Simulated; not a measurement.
**Collinear magnetic orders of Gd2SeO2**

Wanted: the moments of Gd2SeO2 and the energy of each order that was tried.

Method: LDA with U = 3.6 eV on Gd f; plane-wave spin-polarised DFT, collinear, default PAW files, self-consistent single point.

## (1) Set-up

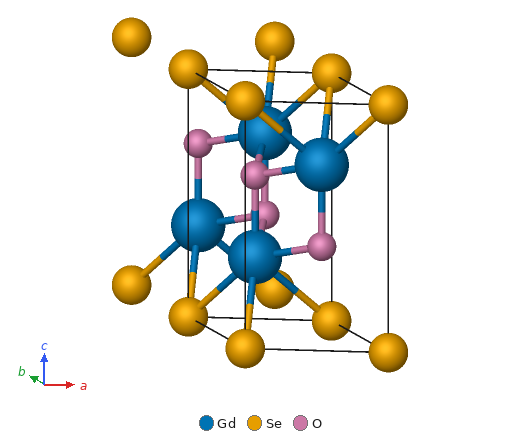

Start, viewed slightly off an axis; gadolinium blue, selenium orange, oxygen pink. 1×2×1 cells are drawn. Bonds to atoms that aren't drawn are left out. Some periodic images of atoms are drawn too.

## (2) Start 1: ferro ++

The first start has every moment pointing the same way.

File input.yaml:

```yaml
crystal:
  lattice:
    - [3.873, 0.0, 0.0]
    - [-1.9365, 3.3541163889, 0.0]
    - [0.0, 0.0, 6.854]
  atoms:
    - { symbol: Gd, position: [0.3333333333, 0.6666666667, 0.29], spin: 7.0 }
    - { symbol: Gd, position: [0.6666666667, 0.3333333333, 0.71], spin: 7.0 }
    - { symbol: Se, position: [0.0, 0.0, 0.0] }
    - { symbol: O, position: [0.3333333333, 0.6666666667, 0.62] }
    - { symbol: O, position: [0.6666666667, 0.3333333333, 0.38] }
magnetization:
  spin_polarized: true
kpoints:
  mp_grid: { grid: [10, 10, 6] }
hamiltonian:
  xc: lda
  hubbard:
    sites: [{ species: Gd, l: f, u_eff: 3.6 }]
    projectors: ortho-atomic
scf:
  occupations: { method: fermi_dirac, width: 0.1 }
  lower_state_search: "off"
checkpoint:
  write: ground.run
  compress: false
  write_wavefunctions: false
  write_every: 100000
```

On the command line:

```bash
$ dft run input.yaml --threads 4 --pin off --max-ram 8192MiB --backend cpu --events-out ev --progress --plain --runs-dir out
```

Numbers of over 12 decimals in the logs are rounded to 6 here.

Output:

```text
Engine: dft, aarch64-unknown-linux-gnu
Pseudopotentials: kind: paw
Pseudopotential: Gd, paw, valence charge 18, recommended cutoff 420 eV (normal), Gd.paw
Pseudopotential: Se, paw, valence charge 16, recommended cutoff 420 eV (normal), Se.paw
Pseudopotential: O, paw, valence charge 6, recommended cutoff 420 eV (normal), O.paw
Functional definition: SPW92
  exchange = slater_x
  correlation = pw_c
Crystal: 5 atoms, lattice volume = 89.037 Å³
Basis set: ecut = 420 eV, 1775 PW (Γ)
Bands: 47, of which v1, the nominal top of the filled ones, is band 32 counted from 1 (31 counted from 0)
Symmetry: 12 space group operations
Space group: P-3m1 (ITA 164), of the structure as read, at distance tolerance 4.5e-5 Å
Magnetic group: BNS 164.85 (UNI 1315), of the structure as read, at distance tolerance 4.5e-5 Å
k-points: 72 of 600
Non-local potential: Gd, projectors of the file, l = 0: 3, l = 1: 2, l = 2: 2, l = 3: 3
Non-local potential: Se, projectors of the file, l = 0: 2, l = 1: 2, l = 2: 3, l = 3: 1
Non-local potential: O, projectors of the file, l = 0: 2, l = 1: 2, l = 2: 1
PAW form: soft (Blöchl's): semilocal exchange-correlation on the pseudo side does not see the compensation charge
PAW frozen core: Gd, regenerated for the run's functional, and the local potential with it (the file was generated under x = pbe(κ = 0.804, μ = 0.219515), c = pbe(β = 0.066725))
PAW frozen core: Se, regenerated for the run's functional, and the local potential with it (the file was generated under x = pbe(κ = 0.804, μ = 0.219515), c = pbe(β = 0.066725))
PAW frozen core: O, regenerated for the run's functional, and the local potential with it (the file was generated under x = pbe(κ = 0.804, μ = 0.219515), c = pbe(β = 0.066725))
PAW one-centre angular grid: Gd, 590 points (default); XC on 64 Gauss nodes
PAW one-centre angular grid: Se, 590 points (default); XC on 64 Gauss nodes
PAW one-centre angular grid: O, 110 points (default); XC on 64 Gauss nodes
Initial density: superposition of atomic densities (chi_scale 0.1, normalization cell, long waves kept (reshape's long-wave potential 0.22 eV rms))
Starting moments: Σ|m| = 14 μB on 2 of 5 sites
Initial wavefunctions: pseudopotential atomic-orbital guess
Functional: x = slater, c = lda
SCF iter   1: F=—  HF=-24752.603655 eV  |F-HF|=—  |Δ(HF+E_count)|=         —  Δρ=2.29e-1 (↑2.25e-1 ↓2.29e-1)  dr2=5.46e0  dr2_m=4.08e1  M=13.997 μB ∫|m|=14.275 μB  β_m=1.00  ethr=3.10e-3  ⟨swp⟩=5.2  Hψ=23819  notcnv=0
preconditioner: auto → Resta (q_TF=auto, 2.582 Å⁻¹)  ε∞=6.1  [insulator: Δε(μ)=1.062 eV  Ē_g=12.355 eV  σ=0.100 eV  W_gap=0.96  n_scr=22 (ndim 8)  ℏωp=27.8 eV  f_vac=0.000  D(μ)=0.04/eV (n_scr^D=0)  ε∞_Penn≈6.1]
spin=Collinear: Resta preconditioning applied to the charge; magnetization (m = ρ↑ − ρ↓) channel mixes plain (no charge-response kernel on spin).
SCF iter   2: F=—  HF=-24746.248576 eV  |F-HF|=—  |Δ(HF+E_count)|=    6.36e0  Δρ=3.10e-2 (↑2.45e-2 ↓3.10e-2)  dr2=1.03e0  dr2_m=3.58e-1  M=14.000 μB ∫|m|=14.183 μB  β_m=1.00  ethr=3.10e-3  ⟨swp⟩=3.0  Hψ=15026  notcnv=0  defer=298
SCF iter   3: F=—  HF=-24751.525847 eV  |F-HF|=—  |Δ(HF+E_count)|=    5.28e0  Δρ=1.24e-2 (↑1.24e-2 ↓1.07e-2)  dr2=4.77e-1  dr2_m=4.85e-3  M=14.000 μB ∫|m|=14.142 μB  β_m=1.00  ethr=1.61e-3  ⟨swp⟩=2.0  Hψ=11760  notcnv=0  defer=301
SCF iter   4: F=—  HF=-24754.714060 eV  |F-HF|=—  |Δ(HF+E_count)|=    3.19e0  Δρ=3.80e-3 (↑3.80e-3 ↓3.16e-3)  dr2=6.27e-2  dr2_m=7.98e-4  M=14.000 μB ∫|m|=14.159 μB  β_m=1.00  ethr=7.46e-4  ⟨swp⟩=3.0  Hψ=14769  notcnv=0  defer=287
SCF iter   5: F=—  HF=-24756.271146 eV  |F-HF|=—  |Δ(HF+E_count)|=    1.56e0  Δρ=2.97e-3 (↑2.97e-3 ↓2.23e-3)  dr2=2.36e-2  dr2_m=7.19e-4  M=14.000 μB ∫|m|=14.165 μB  β_m=0.30  ethr=9.79e-5  ⟨swp⟩=2.2  Hψ=12748  notcnv=0  defer=272
Mixer restart at iter 5: flushing history
spin-set hold released at iteration 5 (site moments contracting): the magnetisation degrees of freedom join the quasi-Newton model from the next iteration; the mixer history was flushed
SCF iter   6: F=—  HF=-24757.020963 eV  |F-HF|=—  |Δ(HF+E_count)|=   7.50e-1  Δρ=2.39e-3 (↑2.39e-3 ↓1.87e-3)  dr2=1.40e-2  dr2_m=1.12e-3  M=14.000 μB ∫|m|=14.163 μB  β_m=0.65  ethr=3.69e-5  ⟨swp⟩=2.6  Hψ=11362  notcnv=0  defer=272
SCF iter   7: F=—  HF=-24757.762405 eV  |F-HF|=—  |Δ(HF+E_count)|=   7.41e-1  Δρ=1.54e-3 (↑1.54e-3 ↓6.48e-4)  dr2=2.78e-3  dr2_m=7.42e-4  M=14.000 μB ∫|m|=14.164 μB  β_m=0.66  ethr=2.19e-5  ⟨swp⟩=2.5  Hψ=13284  notcnv=0  defer=272
SCF iter   8: F=—  HF=-24757.761981 eV  |F-HF|=—  |Δ(HF+E_count)|=   4.24e-4  Δρ=5.18e-4 (↑3.79e-4 ↓5.18e-4)  dr2=8.95e-4  dr2_m=5.49e-5  M=14.000 μB ∫|m|=14.164 μB  β_m=0.67  ethr=4.35e-6  ⟨swp⟩=2.0  Hψ=11821  notcnv=0  defer=267
SCF iter   9: F=—  HF=-24757.761885 eV  |F-HF|=—  |Δ(HF+E_count)|=   9.62e-5  Δρ=2.80e-4 (↑2.80e-4 ↓2.32e-4)  dr2=3.62e-4  dr2_m=1.51e-5  M=14.000 μB ∫|m|=14.165 μB  β_m=0.78  ethr=1.40e-6  ⟨swp⟩=2.0  Hψ=10505  notcnv=0  defer=266
SCF iter  10: F=—  HF=-24757.761891 eV  |F-HF|=—  |Δ(HF+E_count)|=   6.06e-6  Δρ=2.12e-4 (↑2.12e-4 ↓1.55e-4)  dr2=1.40e-4  dr2_m=6.57e-6  M=14.000 μB ∫|m|=14.165 μB  β_m=0.72  ethr=5.66e-7  ⟨swp⟩=2.0  Hψ=8440  notcnv=0  defer=266
SCF iter  11: F=—  HF=-24757.761877 eV  |F-HF|=—  |Δ(HF+E_count)|=   1.40e-5  Δρ=5.41e-5 (↑5.28e-5 ↓5.41e-5)  dr2=1.97e-5  dr2_m=9.80e-9  M=14.000 μB ∫|m|=14.165 μB  β_m=0.76  ethr=2.18e-7  ⟨swp⟩=2.0  Hψ=9096  notcnv=0  defer=266
SCF iter  12: F=—  HF=-24757.761875 eV  |F-HF|=—  |Δ(HF+E_count)|=   1.51e-6  Δρ=8.81e-6 (↑8.81e-6 ↓7.74e-6)  dr2=5.00e-7  dr2_m=1.62e-9  M=14.000 μB ∫|m|=14.165 μB  β_m=0.88  ethr=3.08e-8  ⟨swp⟩=2.0  Hψ=7863  notcnv=0  defer=266
iter 13 met the thresholds in force, and the SCF goes on: an eigenvalue changes by 0.89 meV, over its tolerance of 0.50 meV (output.eigenvalues, Limitations)
SCF iter  13: F=-24757.761875 eV  HF=-24757.761875 eV  |F-HF|=1.74e-8  |Δ(HF+E_count)|=   7.57e-9  Δρ=1.94e-6 (↑1.66e-6 ↓1.94e-6)  dr2=1.20e-8  dr2_m=4.00e-10  M=14.000 μB ∫|m|=14.165 μB  β_m=0.88  ethr=1.56e-10  ⟨swp⟩=2.0  Hψ=19321  notcnv=0
SCF iter  14: F=-24757.761875 eV  HF=-24757.761875 eV  |F-HF|=3.86e-9  |Δ(HF+E_count)|=   4.73e-9  Δρ=7.88e-7 (↑6.33e-7 ↓7.88e-7)  dr2=1.39e-9  dr2_m=1.04e-10  M=14.000 μB ∫|m|=14.165 μB  ethr=1.87e-11  ⟨swp⟩=2.0  Hψ=19175  notcnv=0
SCF 1 converged in 14 iterations: F = -24757.761875 eV  dr2 = 1.39e-9
  greatest PAW one-centre occupation: 1.000 electrons in one spin orbital (limit 2), on the Se atom at site 2 (counted from 0), in its partial waves of l = 2
SCF converged after 14 iterations
an eigenvalue changed by more than its tolerance at an iteration that met the thresholds in force, so the SCF went on 1 time: the last check found none over its tolerance
Magnetization: 14.0000 μB (39.0000 up, 25.0000 down)
Absolute magnetization: 14.1636 μB (∫|ρ↑−ρ↓|, with the PAW one-centre terms)
Spin contamination: 0.0149 ħ² per cell (⟨S²⟩ above its minimum at these occupations)
Per-site moments (μB) at R_I (Å): [(6.817974, 0.93300075), (6.817974, 0.93300075), (-0.022312, 1.234115), (-0.025418, 0.93300075), (-0.025418, 0.93300075)]
Free energy (F): -24757.761875 eV
Harris-Foulkes:  -24757.761875 eV  (|F-HF|=3.86e-9)
Internal energy: -24757.761870 eV  (E = F + TS)
E sigma→0 (E₀):  -24757.761873 eV
Entropy (-TS):   -0.000005 eV (-0.001 meV/atom)
Fermi energy:    12.737073 eV
--- Per-component energies (eV) ---
  E_band       = -343.646111
  E_kinetic    = 1281.144135
  E_local      = -6723.794094  (includes V_loc(G=0)·N_el)
  E_nonlocal   = 96.050691
  E_hartree    = 2949.374914
  E_xc         = -716.881627
  E_vxc        = -797.163913  (∫ρ·V_xc dr)
  E_hubbard    = 0.332444  (on-site DFT+U / exact-exchange correction)
  E_vhub       = -24.809545  (the Hubbard potential's part of the band-sum identity)
  E_paw        = -14610.023810  (= ΣΔE_a)
  E_vpaw       = -73.826994  (= ΣTr[D̂ρ^β])
  E_aug_tail   = 0.004456  (compensation charges beyond the density's cutoff)
  E_ewald      = -7038.938249
  E_core_change = 4.969272  (= ΣΔE_core)
  E_smearing   = -0.000005  (= −TS)
  E_closure    = 0.000000  (closes the sum)
  Σ components = -24757.761875   (vs F -24757.761875, Δ=0.00e0)
Occupation matrices written to <dir>
```

It took 12 s on 4 threads of Arm Neoverse V2, shared host; peak memory 0.8 GiB; 44 s of CPU time.

Site moment by atom:

| atom | site moment (μB) |
| --- | --- |
| Gd1 | 6.82 |
| Gd2 | 6.82 |
| Se3 | -0.02 |
| O4 | -0.03 |
| O5 | -0.03 |

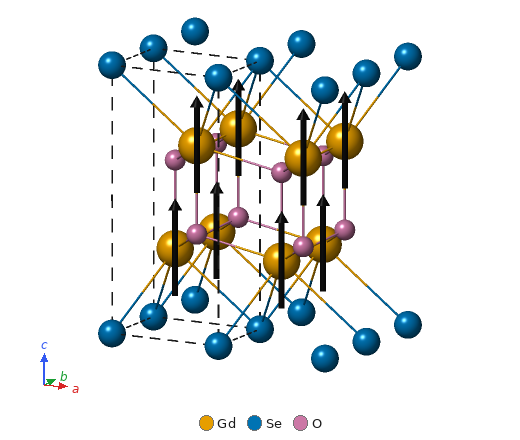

Site moment as arrows, the longest 6.82 μB. Up and down stand for the sign. Arrows give size and sign along the axis of quantisation, drawn up and down the page. Bonds to atoms that aren't drawn are left out. 2×2×1 cells are drawn. Some periodic images of atoms are drawn too.

The run ends ferromagnetic, with moments up to 6.82 μB.

## (3) Start 2: antiferro +−

Opposed moments come next; the k mesh has the same density, so that energies compare.

input.yaml, as its differences from that of step 2:

```diff
@@ -7,3 +7,3 @@
     - { symbol: Gd, position: [0.3333333333, 0.6666666667, 0.29], spin: 7.0 }
-    - { symbol: Gd, position: [0.6666666667, 0.3333333333, 0.71], spin: 7.0 }
+    - { symbol: Gd, position: [0.6666666667, 0.3333333333, 0.71], spin: -7.0 }
     - { symbol: Se, position: [0.0, 0.0, 0.0] }
@@ -28 +28,6 @@
   write_every: 100000
+output:
+  write_density: true
+  write_potential: true
+  elf: true
+  volumetric_format: npy
```

Output:

```text
[...]
Crystal: 5 atoms, lattice volume = 89.037 Å³
Basis set: ecut = 420 eV, 1775 PW (Γ)
Bands: 47, of which v1, the nominal top of the filled ones, is band 32 counted from 1 (31 counted from 0)
Symmetry: 6 space group operations
[...]
k-points: 72 of 600 (time reversal used)
[...]
Starting moments: Σ|m| = 14 μB on 2 of 5 sites
Starting magnetic order: antiferromagnet; an inversion exchanges its spin sublattices: spin-degenerate at every k-point
[...]
SCF iter   1: F=—  HF=-24752.828375 eV  |F-HF|=—  |Δ(HF+E_count)|=         —  Δρ=2.27e-1 (↑2.27e-1 ↓2.27e-1)  dr2=5.44e0  dr2_m=4.09e1  M=0.000 μB ∫|m|=14.345 μB  β_m=1.00  ethr=3.10e-3  ⟨swp⟩=5.1  Hψ=23389  notcnv=0  defer=16
[...]
SCF iter  13: F=-24757.768777 eV  HF=-24757.768777 eV  |F-HF|=4.45e-9  |Δ(HF+E_count)|=   1.36e-8  Δρ=1.64e-6 (↑1.64e-6 ↓1.64e-6)  dr2=8.55e-9  dr2_m=4.44e-10  M=-0.000 μB ∫|m|=14.165 μB  ethr=1.56e-10  ⟨swp⟩=10.3  Hψ=26942  notcnv=0
SCF 1 converged in 13 iterations: F = -24757.768777 eV  dr2 = 8.55e-9
[...]
SCF converged after 13 iterations
Magnetization: -0.0000 μB (32.0000 up, 32.0000 down)
Absolute magnetization: 14.1660 μB (∫|ρ↑−ρ↓|, with the PAW one-centre terms)
[...]
Per-site moments (μB) at R_I (Å): [(6.819780, 0.93300075), (-6.819780, 0.93300075), (-2.7452780684402614e-9, 1.234115), (0.015084, 0.93300075), (-0.015084, 0.93300075)]
Free energy (F): -24757.768777 eV
[...]
Internal energy: -24757.768774 eV  (E = F + TS)
E sigma→0 (E₀):  -24757.768775 eV
Entropy (-TS):   -0.000004 eV (-0.001 meV/atom)
Fermi energy:    12.754453 eV
[...]
--- Band table (eV; the first three rows and the last of 144) ---
  k-point 0 ↑: bands = [... 28 lower, 8.2316, 10.8618, 11.5897, 11.5897, 13.8319, 14.9163, 14.9217, 14.9217, ... 11 higher]
  k-point 1 ↑: bands = [... 28 lower, 8.4198, 10.6412, 11.6165, 11.6165, 13.9649, 14.8953, 14.9032, 14.9032, ... 11 higher]
  k-point 2 ↑: bands = [... 28 lower, 8.8908, 10.1188, 11.6729, 11.6729, 14.2488, 14.8261, 14.8951, 14.8951, ... 11 higher]
  k-point 71 ↓: bands = [... 28 lower, 9.5471, 9.7768, 10.1135, 10.3046, 14.3320, 14.7518, 14.8198, 14.9205, ... 11 higher]
Occupation matrices written to <dir>
```

Wall time 20 s (4 threads); peak memory 0.8 GiB; 80 s of CPU time.

Site moment by atom:

| atom | site moment (μB) |
| --- | --- |
| Gd1 | 6.82 |
| Gd2 | -6.82 |
| Se3 | 0.00 |
| O4 | 0.02 |
| O5 | -0.02 |

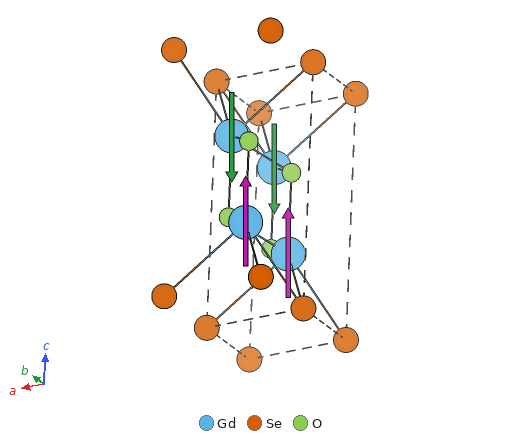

Site moment as arrows, the longest 6.82 μB. Up and down stand for the sign. Arrows give size and sign along the axis of quantisation, drawn up and down the page. The two directions have two colours. Bonds to atoms that aren't drawn are left out. 1×2×1 cells are drawn. Some periodic images of atoms are drawn too.

The run ends antiferromagnetic, with moments up to 6.82 μB, 1.38 meV an atom below the first run in free energy.

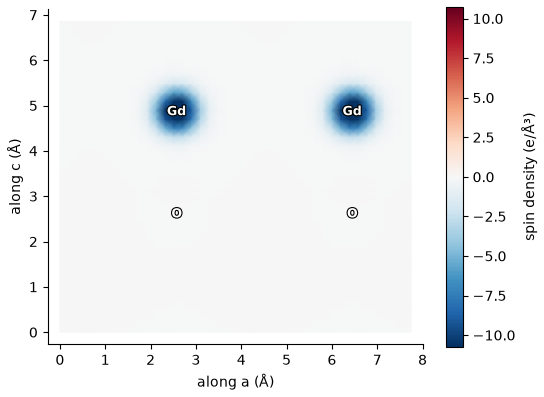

Spin density in the ac plane at fractional y = 0.333, with atoms of Gd and O within 0.2 Å of it.

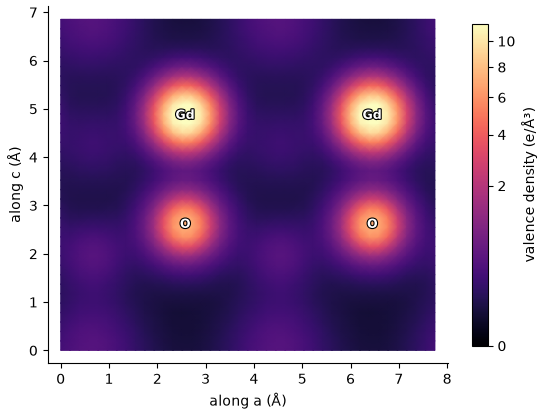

Valence density in the ac plane at fractional y = 0.333, with atoms of Gd and O within 0.2 Å of it. It is the smooth field of the valence electrons, not physical close to the nuclei. The colour scale is stretched toward low values.

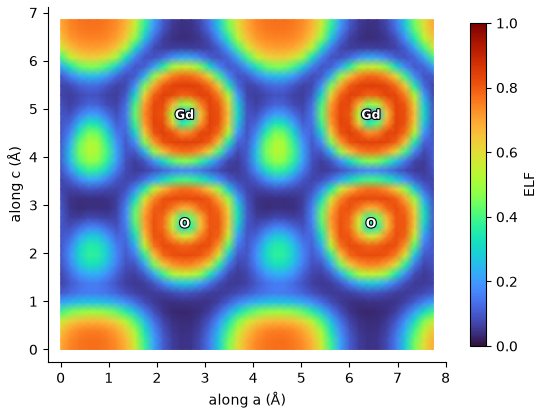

ELF in the ac plane at fractional y = 0.333, with atoms of Gd and O within 0.2 Å of it. It is the smooth field of the valence electrons, not physical close to the nuclei.

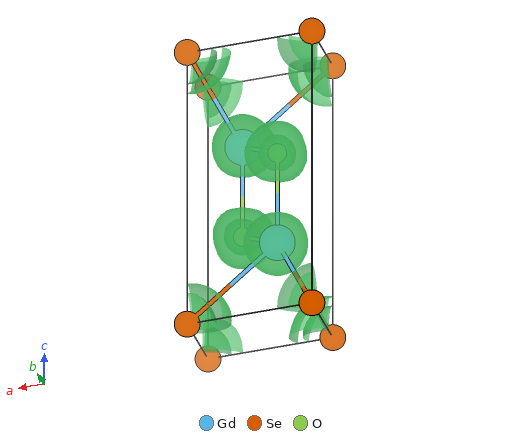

Surface of ELF = 0.78. Bonds to atoms that aren't drawn are left out.

## (4) Start 3: antiferro q=(0,1/2,0) +−+−

Wavevectors q are in fractions of the reciprocal vectors of the first cell as typed.

This order needs a doubled cell of 10 atoms.

input.yaml, the sections that differ from step 3:

```yaml
crystal:
  lattice:
    - [3.873, 0.0, 0.0]
    - [-3.873, 6.7082327778, 0.0]
    - [0.0, 0.0, 6.854]
  atoms:
    - { symbol: Gd, position: [0.3333333333, 0.3333333334, 0.29], spin: 7.0 }
    - { symbol: Gd, position: [0.3333333333, 0.8333333333, 0.29], spin: -7.0 }
    - { symbol: Gd, position: [0.6666666667, 0.1666666666, 0.71], spin: 7.0 }
    - { symbol: Gd, position: [0.6666666667, 0.6666666666, 0.71], spin: -7.0 }
    - { symbol: Se, position: [0.0, 0.0, 0.0] }
    - { symbol: Se, position: [0.0, 0.5, 0.0] }
    - { symbol: O, position: [0.3333333333, 0.3333333334, 0.62] }
    - { symbol: O, position: [0.3333333333, 0.8333333333, 0.62] }
    - { symbol: O, position: [0.6666666667, 0.1666666666, 0.38] }
    - { symbol: O, position: [0.6666666667, 0.6666666666, 0.38] }
kpoints:
  mp_grid: { grid: [10, 5, 6] }
# magnetization, hamiltonian, scf, checkpoint: as in step 3
# output: removed
```

Output:

```text
[...]
Crystal: 10 atoms, lattice volume = 178.074 Å³
Basis set: ecut = 420 eV, 3509 PW (Γ)
Bands: 94, of which v1, the nominal top of the filled ones, is band 64 counted from 1 (63 counted from 0)
Symmetry: 4 space group operations
[...]
k-points: 96 of 300
[...]
Starting moments: Σ|m| = 28 μB on 4 of 10 sites
[...]
Free energy (F): -49515.537334 eV
[...]
Internal energy: -49515.537326 eV  (E = F + TS)
E sigma→0 (E₀):  -49515.537330 eV
Entropy (-TS):   -0.000008 eV (-0.001 meV/atom)
Fermi energy:    12.744662 eV
[...]
Occupation matrices written to <dir>
[key lines of the parts left out:]
SCF converged after 13 iterations
Magnetization: -0.0000 μB (64.0000 up, 64.0000 down)
```

The job ended after 67 s (4 threads; peak memory 2.7 GiB).

(Part 1 of 2 ends here.)

[Logs and program files are shortened in this print: banners, set-up blocks, solver, clock and traceback lines can be left out without a mark of their own.]

[Logs are printed without paths, hosts, clocks, repeated set-up lines and the standing remarks that a program may print on its own settings, such as how far it seeks lower states.]

[Hosts, paths, dates, database ids (printed as entryN), source tags and the programs' standing remarks are cut or masked in the printed files.]

[Where a cell is said to come from a database of computed structures, the database is the Materials Project.]
